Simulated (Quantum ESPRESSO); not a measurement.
Consider ErP (Fm-3m).

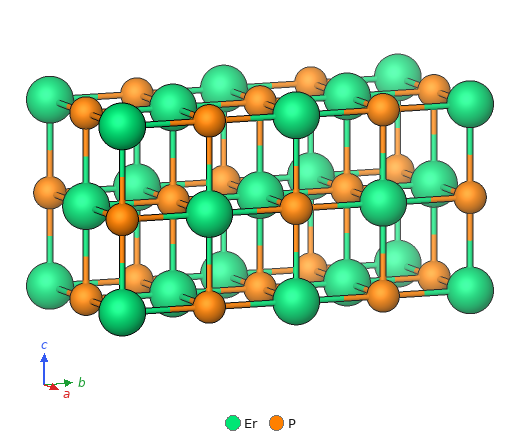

The structure (erbium green, phosphorus orange). 1×2×1 conventional cells are drawn. Some periodic images of atoms are drawn too.

```cif
data_structure
_symmetry_space_group_name_H-M 'P 1'
_symmetry_Int_Tables_number 1
_cell_length_a 3.9613
_cell_length_b 3.9613
_cell_length_c 3.9613
_cell_angle_alpha 60.000
_cell_angle_beta 60.000
_cell_angle_gamma 60.000
_cell_volume 43.95
loop_
_atom_site_label
_atom_site_type_symbol
_atom_site_fract_x
_atom_site_fract_y
_atom_site_fract_z
_atom_site_occupancy
Er1 Er 0.00000 0.00000 0.00000 1
P2 P 0.50000 0.50000 0.50000 1
```

Absorber: atom 2, with 6 Er at 2.80 Å (octahedral, site symmetry m-3m). Method: Quantum ESPRESSO XSpectra, PBEsol, excited-electron core hole (neutral cell), 8-atom cell with 5.6 Å between holes, 5×5×5 k points, dipole transitions, Lorentzian half width 0.3 eV up to 4 eV, rising linearly to 2.5 eV at 25 eV, without spin-orbit coupling.

Question: Predict the near-edge structure at the P K edge.

Main maxima up to 24 eV above the zero (height): 1.3 eV (0.85), 3.8 eV (1.78), 6.0 eV (1.87), 8.4 eV (1.55) and 12.8 eV (0.87). A K edge sees empty p states on the absorber. The total-energy difference is 2150.48 eV. One term is added: -15.96 eV, since the hole is spin-paired here and a spin-polarised one costs that much less in the free atom (computed apart). The photon energy is then 2134.52 eV. The functional leaves an error in such absolute values: in the free atom PBEsol prices this hole 4.1 eV below PBE (computed apart), and PBE is itself good to a few eV.

The P K spectrum (energy from the energy zero of the input (xe0, at the border of filled and empty states); intensity scaled to a mean of 1 over the first 20 eV; the points at xe0, where the cut of filled states can leave a spike, are interpolated):

| E (eV) | intensity |
| --- | --- |
| -2.0 | 0.04 |
| -0.5 | 0.11 |
| 1.0 | 0.44 |
| 2.5 | 0.63 |
| 4.0 | 1.62 |
| 5.5 | 1.37 |
| 7.0 | 1.51 |
| 8.5 | 1.55 |
| 10.0 | 1.17 |
| 11.5 | 0.83 |
| 13.0 | 0.86 |
| 14.5 | 0.83 |
| 16.0 | 0.80 |
| 17.5 | 0.82 |
| 19.0 | 0.80 |
| 20.5 | 0.82 |
| 22.0 | 0.88 |
| 23.5 | 0.92 |
| 25.0 | 1.00 |
| 26.5 | 1.09 |
| 28.0 | 1.06 |
| 29.5 | 0.94 |
| 31.0 | 0.86 |

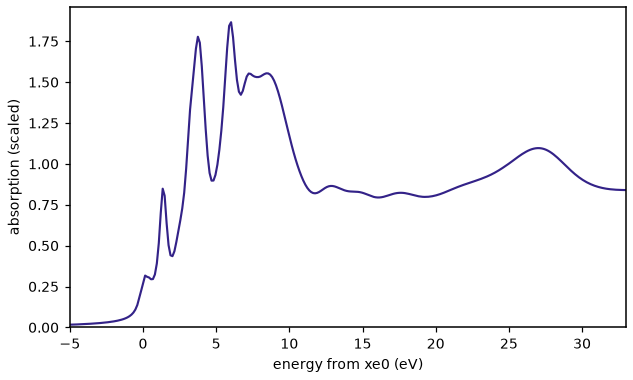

The P K edge.

The run has no spin polarisation, although Er can carry a moment. Lanthanide 4f electrons are frozen in the core. The holes are only 5.6 Å apart, so the shape is probably not converged with cell size; no larger cell was run here. The structure is a computed Materials Project entry and may be a hypothetical form.

What the underlying runs cost (PBEsol, ErP, cutoff 40 Ry), on shared hosts:

| program | run | atoms | k-mesh | core hole | hardware | wall time |
| --- | --- | --- | --- | --- | --- | --- |
| Quantum ESPRESSO's pw.x | SCF | 2 | 8×8×8 | – | 4 MPI ranks of Arm Neoverse V1 | 4 s |
| Quantum ESPRESSO's pw.x | SCF | 8 | 5×5×5 | XCH | 4 MPI ranks of Arm Neoverse V1 | 21 s |
| Quantum ESPRESSO's xspectra.x | a stored spectrum broadened anew | 8 | 5×5×5 | XCH | 1 thread of Arm Neoverse V1 | 1.9 s |

Each time is that of one step. Some steps read the files of earlier runs, which need not all be listed here.

[Banner, clock and machine lines of the logs are left out without a mark of their own.]

[Logs are printed without paths, hosts, clocks, repeated set-up lines and the standing remarks that a program may print on its own settings, such as how far it seeks lower states.]

[Hosts, paths, dates, database ids (printed as entryN), source tags and the programs' standing remarks are cut or masked in the printed files.]

[Lists of maxima count a maximum above −3 eV only where it reaches 4 % of the highest in the window and stands out from its surroundings by 2 % of it (1.5 % where it reaches 55 %); shoulders and weaker maxima are passed over, and of the rest the first, up to two pre-edge ones and the few strongest are named.]

[This study's Quantum ESPRESSO runs used version 7.5.]
